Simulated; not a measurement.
## Run report: Ga$_{3}$Se, single-point calculation

System: Ga$_{3}$Se (4 atoms in the cell).
Method: DFT, PBEsol, plane waves, PAW, no spin polarisation.

The structure derives from a Materials Project entry.

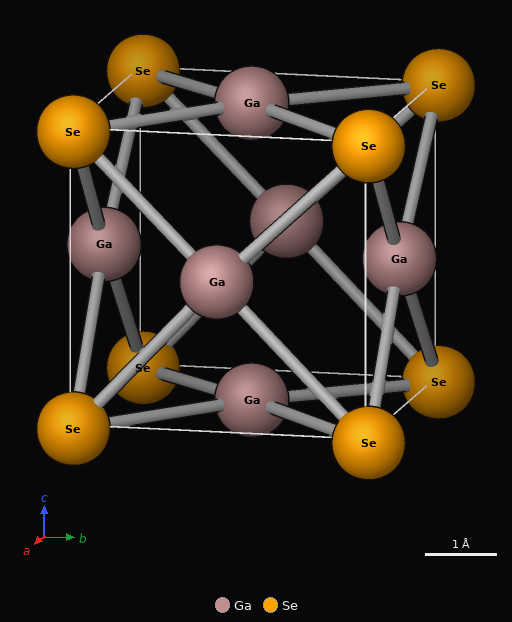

**Figure 1.** The structure (ball-and-stick view of the cell of the calculation, seen slightly off an axis). An atom can appear more than once, as a periodic image.

**The input**
```yaml
crystal:
  lattice:
    - [4.2970217192, 0.0, 0.0]
    - [0.0, 4.2970217192, 0.0]
    - [0.0, 0.0, 4.2970217192]
  atoms:
    - { symbol: Ga, position: [-0.0014564714, 0.4960234017, 0.5039892712] }
    - { symbol: Ga, position: [0.4985435286, -0.0039765983, 0.5039892712] }
    - { symbol: Ga, position: [0.4985435286, 0.4960234017, 0.0039892712] }
    - { symbol: Se, position: [0.0043694142, 0.0119297949, -0.0119678137] }
basis:
  ecutwfc: 420
kpoints:
  mp_grid: { grid: [6, 6, 6] }
hamiltonian:
  xc: pbesol
scf:
  occupations: { method: gaussian, width: 0.15 }
output:
  forces: true
  eigenvalues: true
  stress: true
```

Launch command:
```bash
dft run input.yaml --threads 2 --pin off --max-ram 5120MiB --backend cpu --events-out ev --progress --plain --runs-dir out
```

**What the program printed**
```
Engine: dft, x86_64-unknown-linux-gnu
Pseudopotentials: kind: paw
Pseudopotential: Ga, paw, valence charge 13, recommended cutoff 420 eV (normal), Ga.paw
Pseudopotential: Se, paw, valence charge 16, recommended cutoff 420 eV (normal), Se.paw
Functional definition: PBEsol
  exchange = pbesol_x
  correlation = pbesol_c
Crystal: 4 atoms, lattice volume = 79.342 Å³
Basis set: ecut = 420 eV, 1551 PW (Γ), exchange–correlation on 60×60×60 points (8 copies of the dense FFT grid, shifted against one another)
Bands: 33, of which v1, the nominal top of the filled ones, is band 28 counted from 1 (27 counted from 0)
Symmetry: 1 space group operations
Space group: P1 (ITA 1), of the structure as read, at distance tolerance 4.3e-5 Å
k-points: 112 of 216 (time reversal used)
Non-local potential: Ga, projectors of the file, l = 0: 2, l = 1: 2, l = 2: 3, l = 3: 1
Non-local potential: Se, projectors of the file, l = 0: 2, l = 1: 2, l = 2: 3, l = 3: 1
PAW form: soft (Blöchl's): semilocal exchange-correlation on the pseudo side does not see the compensation charge
PAW frozen core: Ga, regenerated for the run's functional, and the local potential with it (the file was generated under x = pbe(κ = 0.804, μ = 0.2195149727645171), c = pbe(β = 0.06672455060314922))
PAW frozen core: Se, regenerated for the run's functional, and the local potential with it (the file was generated under x = pbe(κ = 0.804, μ = 0.2195149727645171), c = pbe(β = 0.06672455060314922))
PAW one-centre angular grid: Ga, 590 points (default); XC on 64 Gauss nodes
PAW one-centre angular grid: Se, 590 points (default); XC on 64 Gauss nodes
Initial density: superposition of atomic densities (neutral atoms: chi_scale 0, normalization atom), corrected by the library's trained network
Initial wavefunctions: pseudopotential atomic-orbital guess
Functional: x = pbesol(κ = 0.804, μ = 0.12345679012345678), c = pbesol(β = 0.046)
SCF iter   1: F=—  HF=-16653.939367 eV  |F-HF|=—  |Δ(HF+E_count)|=         —  Δρ=2.19e-3  dr2=2.99e-3  ethr=1.77e-3  ⟨swp⟩=6.2  Hψ=13949  notcnv=0
preconditioner: auto → Kerker (q_TF=auto, 2.567 Å⁻¹)  [metal: Δε(μ)=0.099 eV  Ē_g=14.535 eV  σ=0.150 eV  W_gap=0.36  n_scr=26 (ndim 8)  ℏωp=28.0 eV  f_vac=0.000  D(μ)=1.35/eV (n_scr^D=6)]
SCF iter   2: F=—  HF=-16653.936871 eV  |F-HF|=—  |Δ(HF+E_count)|=   2.50e-3  Δρ=8.91e-4  dr2=5.86e-4  ethr=5.44e-6  ⟨swp⟩=2.0  Hψ=7402  notcnv=0  defer=1
SCF iter   3: F=—  HF=-16653.936779 eV  |F-HF|=—  |Δ(HF+E_count)|=   9.21e-5  Δρ=4.94e-4  dr2=1.70e-4  ethr=1.06e-6  ⟨swp⟩=1.7  Hψ=3778  notcnv=0  defer=1
SCF iter   4: F=—  HF=-16653.936737 eV  |F-HF|=—  |Δ(HF+E_count)|=   4.17e-5  Δρ=1.31e-4  dr2=1.56e-5  ethr=3.09e-7  ⟨swp⟩=2.0  Hψ=6123  notcnv=0  defer=1
SCF iter   5: F=—  HF=-16653.936726 eV  |F-HF|=—  |Δ(HF+E_count)|=   1.14e-5  Δρ=5.96e-5  dr2=5.21e-6  ethr=2.84e-8  ⟨swp⟩=2.0  Hψ=6689  notcnv=0  defer=1
SCF iter   6: F=—  HF=-16653.936725 eV  |F-HF|=—  |Δ(HF+E_count)|=   9.70e-7  Δρ=1.45e-5  dr2=4.11e-7  ethr=9.48e-9  ⟨swp⟩=2.0  Hψ=4352  notcnv=0  defer=1
SCF iter   7: F=-16653.936724 eV  HF=-16653.936724 eV  |F-HF|=1.93e-8  |Δ(HF+E_count)|=   9.24e-8  Δρ=4.36e-6  dr2=3.04e-8  ethr=1.82e-10  ⟨swp⟩=6.3  Hψ=14873  notcnv=0
SCF 1 converged in 7 iterations: F = -16653.936724 eV  dr2 = 3.04e-8
  greatest PAW one-centre occupation: 1.000 electrons in one spin orbital (limit 2), on the Se atom at site 3 (counted from 0), in its partial waves of l = 2
```

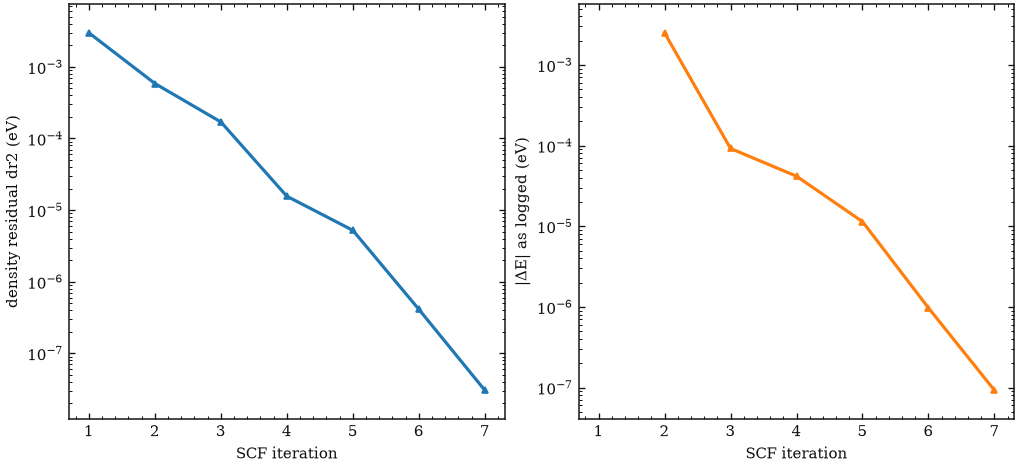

**Figure 2.** Convergence of the self-consistent field: density residual dr2 and size of the energy change against the SCF iteration. The residual falls at every step.

```
SCF converged after 7 iterations
Free energy (F): -16653.936724 eV
Harris-Foulkes:  -16653.936724 eV  (|F-HF|=1.93e-8)
Internal energy: -16653.921612 eV  (E = F + TS)
E sigma→0 (E₀):  -16653.929168 eV
Entropy (-TS):   -0.015112 eV (-3.778 meV/atom)
Fermi energy:    9.763452 eV
--- Per-component energies (eV) ---
  E_band       = -471.176560
  E_kinetic    = 461.571224
  E_local      = -7555.123500  (includes V_loc(G=0)·N_el)
  E_nonlocal   = 675.158215
  E_hartree    = 3605.992539
  E_xc         = -310.878148
  E_vxc        = -273.871416  (∫ρ·V_xc dr)
  E_paw        = -7701.514041  (= ΣΔE_a)
  E_vpaw       = -990.892409  (= ΣTr[D̂ρ^β])
  E_aug_tail   = -0.000958  (compensation charges beyond the density's cutoff)
  E_ewald      = -5832.724326
  E_core_change = 3.597384  (= ΣΔE_core)
  E_smearing   = -0.015112  (= −TS)
  E_closure    = -0.000000  (closes the sum)
  Σ components = -16653.936724   (vs F -16653.936724, Δ=0.00e0)
--- Forces (eV/Å), atoms counted from 1 ---
  atom   1  Ga    -0.02362811     0.05492479    -0.05509692
  atom   2  Ga     0.01993301    -0.06421494    -0.05420872
  atom   3  Ga     0.01993066     0.05403305     0.06441718
  atom   4  Se    -0.01623415    -0.04473894     0.04488460
  max |Σ_I F_I| component: 3.96e-6 eV/Å
--- Stress (GPa, compression-positive) ---
        0.324452      -0.017609       0.017665
       -0.017609       0.310544       0.048391
        0.017665       0.048391       0.310439
  P = ⅓ Tr σ = 0.3151 GPa (3.151 kbar)
--- Band table (eV; the first three rows and the last of 112) ---
  k-point 0: bands = ["-38.3806", "-38.3804", "-38.3804", "-38.3800", "-38.3800", "-5.3309", "-5.2653", "-5.2651", "-5.2650", "-5.2005", "-5.2002", "-5.0982", "-5.0980", "-5.0978", "-5.0193", "-5.0190", "-5.0023", "-4.9528", "-4.9523", "-4.9522", "-4.2575", "2.1318", "5.5938", "5.5962", "5.5995", "7.0432", "7.0546", "11.4766", "11.4858", "11.4963", "14.3584", "14.3624", "14.3809"]
  k-point 1: bands = ["-38.3806", "-38.3804", "-38.3804", "-38.3800", "-38.3800", "-5.3034", "-5.2610", "-5.2483", "-5.2480", "-5.1977", "-5.1873", "-5.1021", "-5.1005", "-5.0999", "-5.0314", "-5.0189", "-5.0120", "-4.9746", "-4.9742", "-4.9525", "-4.1619", "1.8061", "4.8208", "5.7886", "5.7918", "7.2061", "8.4078", "10.9886", "11.0638", "11.1126", "13.0616", "13.8255", "13.8294"]
  k-point 2: bands = ["-38.3805", "-38.3804", "-38.3804", "-38.3800", "-38.3800", "-5.2519", "-5.2391", "-5.2025", "-5.2022", "-5.1899", "-5.1550", "-5.1108", "-5.1053", "-5.1044", "-5.0716", "-5.0383", "-5.0302", "-5.0299", "-5.0176", "-4.9525", "-3.9362", "1.0627", "4.4675", "6.2844", "6.2878", "7.6188", "8.8979", "9.9676", "9.9871", "11.4502", "12.0682", "13.8968", "13.9012"]
  k-point 111: bands = ["-38.3804", "-38.3804", "-38.3804", "-38.3800", "-38.3799", "-5.4104", "-5.2023", "-5.2022", "-5.2022", "-5.1823", "-5.1823", "-5.1821", "-5.0729", "-5.0728", "-5.0542", "-5.0537", "-5.0536", "-4.9842", "-4.9837", "-4.9834", "-2.9747", "4.1961", "4.2355", "4.3141", "4.5919", "4.6746", "4.7218", "5.8733", "14.1525", "14.1536", "14.1684", "18.9704", "18.9925"]
```

**Key numbers**

```json
{"quantity": "outcome", "value": "converged"}
{"quantity": "space group (tolerance 0.01 Å)", "value": "Cm (8)"}
{"quantity": "electrons treated", "value": "55"}
{"quantity": "free energy", "value": "−16653.9367 eV"}
{"quantity": "Fermi energy", "value": "9.763 eV"}
{"quantity": "gap on the k-point mesh", "value": "none (metallic)"}
{"quantity": "pressure", "value": "0.32 GPa"}
{"quantity": "largest force (length of the vector)", "value": "0.086 eV/Å"}
{"quantity": "hardware", "value": "2 threads of Intel Xeon @ 2.50GHz (Skylake/Cascade Lake), 189 GiB of memory available, shared host"}
{"quantity": "wall time", "value": "23 s (CPU time 39 s)"}
{"quantity": "peak memory", "value": "0.49 GiB"}
```

**Remarks**

Settings chosen away from the usual ones: kpoints.mp_grid.grid set to [6, 6, 6] (from [8, 8, 8]). These settings are looser than, or depart from, a standard set-up, so the numbers are not reference values for this system.
